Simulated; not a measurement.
**TlCu₂S₂: densities and their changes**

Space group I4/mmm; not relaxed (largest force 0.7 eV/Å); spin-polarised.

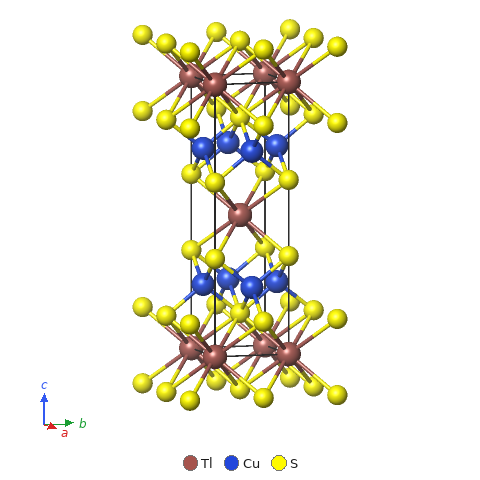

The conventional cell.

The calculation's input:

```
crystal:
  lattice:
    - [0.0, -3.7771, 0.0]
    - [3.7771, 0.0, 0.0]
    - [-1.88855, 1.88855, 6.68955]
  atoms:
    - { symbol: Tl, position: [0.0, 0.0, 0.0] }
    - { symbol: Cu, position: [0.75, 0.25, 0.5], spin: 1.0 }
    - { symbol: Cu, position: [0.25, 0.75, 0.5], spin: 1.0 }
    - { symbol: S, position: [0.36, 0.36, 0.72] }
    - { symbol: S, position: [0.64, 0.64, 0.28] }
magnetization:
  spin_polarized: true
basis:
  ecutwfc: 420
  fft_grid_basis: typed
kpoints:
  mp_grid: { grid: [8, 8, 8] }
hamiltonian:
  xc: pbe
  pseudopotentials: { kind: paw }
scf:
  occupations: { method: gaussian, width: 0.05 }
output:
  forces: true
  stress: true
  eigenvalues: true
  bader: true
  write_density: true
  volumetric_format: npy
  populations: true
  elf: true
```

Run with:

```sh
dft run input.yaml --threads 2 --pin off --max-ram 4096MiB --backend cpu --events-out ev --progress --plain --runs-dir out
```

The picture shows the conventional cell (a = 3.78 Å, b = 3.78 Å, c = 13.38 Å, α = 90.00°, β = 90.00°, γ = 90.00°).

Computed with DFT PBE, scalar-relativistic, plane waves, PAW.

Core electrons are frozen (PAW), so the maps are meaningful between the atoms, not at the nuclei.

Part 1: Bonding charge

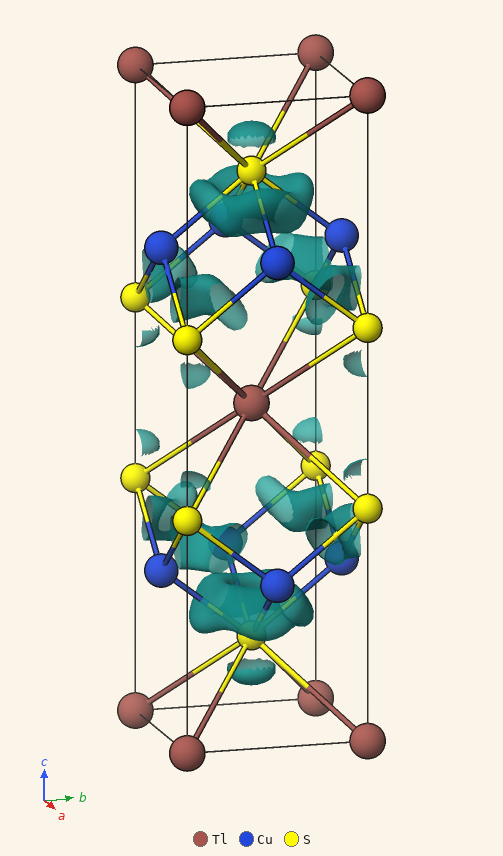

Density of the crystal less the sum of free-atom densities: teal surfaces at +0.04, none at −0.04 e/Å³, in the conventional cell seen slightly off an axis (the regions close to the nuclei are left out). Cores are masked to 0.9 Å (Tl), 0.9 Å (Cu) and 0.7 Å (S).

Question: Read the map: where is density gained and where lost?

Answer: Cu–S (2.39 Å): Δρ is +0.07 e/Å³ at the midpoint. Cu–Cu (2.67 Å): Δρ is +0.02 e/Å³ at the midpoint. Over the whole cell, outside the masked cores, the largest gain, 0.07 e/Å³, lies 1.1 Å from a sulfur nucleus and 1.3 Å from a copper one, and the largest loss lies at the edge of the masked core of S. The rearranged charge, half the integral of |Δρ|, is about 0.17 e an atom. Bader charges: Tl +0.62, Cu +0.47 and S −0.78 e.

Part 2: Taking out a sublattice

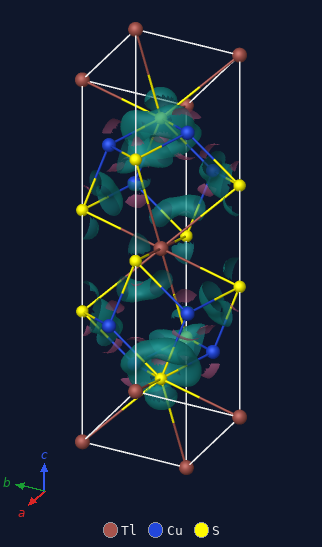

Density of the crystal less the densities of its Cu sublattice and of the rest (Tl and S), each computed alone with the atoms in place (the rest with spin, the Cu sublattice with): teal surfaces at +0.03 and pink ones at −0.03 e/Å³, in the conventional cell seen at an oblique angle (the regions close to the nuclei are left out). Cores are masked to 0.9 Å (Tl), 0.9 Å (Cu) and 0.7 Å (S).

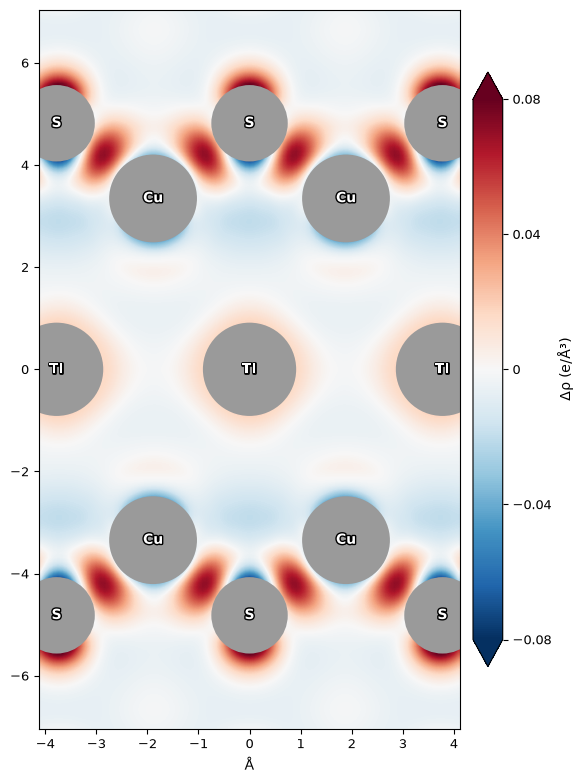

The same field as a map on the (010) plane of the conventional cell, with grey discs over the atomic cores.

Question: How does charge move when the Cu sublattice is put in?

Answer: Over the whole cell, outside the masked cores, the largest gain lies at the edge of the masked core of S, and the largest loss lies at the edge of the masked core of S. About 0.3 e is rearranged for each Cu atom. By Bader's partition Cu carries +0.47 e, so it gives electrons to the rest.

Question: How much energy binds the Cu sublattice to the rest, with both frozen?

Answer: E(crystal) − E(Cu sublattice) − E(rest) is −3.3 eV for each Cu atom (negative: bound). The references are the frozen sublattices, not the elements, so this isn't a formation energy.

Part 3: Moving an atom

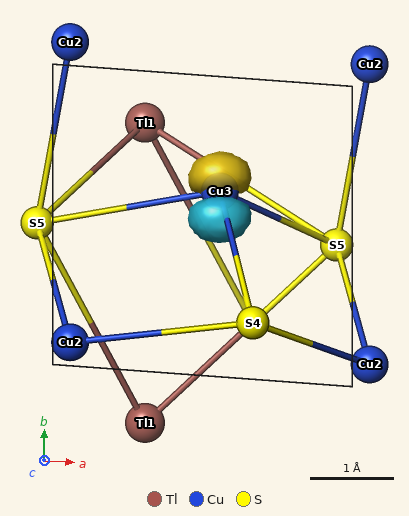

TlCu₂S₂: one atom of the 5-atom cell (and its periodic copies) was moved a little. Density after less density before, yellow at +6 and cyan at −6 e/Å³, seen along the c axis; cell a = 3.78 Å, b = 3.78 Å, c = 7.20 Å, α = 105.20°, β = 105.20°, γ = 90.00°. The lobes lie largely inside the PAW sphere, where the density is a smoothed one.

Not relaxed before the move (largest force 0.7 eV/Å).

Question: Which atom moved, and which way?

Answer: Cu3 moved towards the yellow lobe, upwards in the picture. In the run the shift was 0.15 Å along [0 1 0] in the axes of the cell drawn.

Question: How much does the computed force on the atom change?

Answer: The force on it changes by 0.54 eV/Å along the move, against it: a stiffness of about 3.6 eV/Å² for this sublattice shift.

Part 4: Putting it together

Charge passes from Tl (Pauling electronegativity 1.62, the largest loss an atom) to S (2.58, the largest gain), the direction that the scale predicts; the Bader charges fall short of whole formal charges, as they usually do.

Run times: 74 s (base cell), 26 s (the rest), 31 s (sublattice Cu) and 2.8 min (moved atom), on 2 threads of Arm Neoverse N1, with other jobs on the host.
